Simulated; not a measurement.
# LiF: p-type power factor against doping

Griceite (LiF) (space group Fm3̄m, No. 225); a = 4.028 Å, at 300 K. Bands from the unnamed code (PBEsol, 24 × 24 × 24 k-points) were interpolated to a fine mesh. The curves assume rigid bands and one relaxation time τ for all carriers. The cell is the measured one.

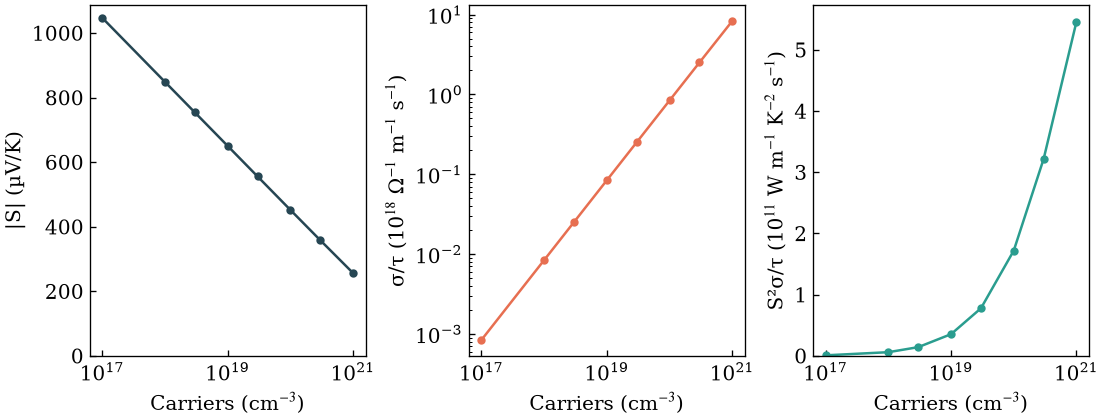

More holes conduct better but lower |S|; S²σ weighs the two. Here S²σ/τ still rises at 10²¹ cm⁻³, the heaviest doping shown, where |S| is 257 µV/K. To turn this into a power factor one needs τ, which these bands don't give: with τ = 10 fs it would be 55 µW cm⁻¹ K⁻². A crystal with so wide a gap can hardly be doped like this; the curves show what its bands alone would give.

Unless a measurement is named, the values are calculated.

Measured cost of this study's runs, whether or not they are used above (unnamed code, PBEsol, LiF, 2 atoms, k-mesh 10×10×10, cutoff 420 eV), all on 4 threads of Arm Neoverse V2, shared host:

| run | dense mesh | runs | wall time |
| --- | --- | --- | --- |
| SCF | – | 1 | 0.31 s |
| SCF, dense-mesh levels and bands, from a saved state | 24×24×24 | 1 | 0.88 s |
| SCF and states at listed k-points, from a saved state | – | 3 | 0.34 to 0.43 s each |
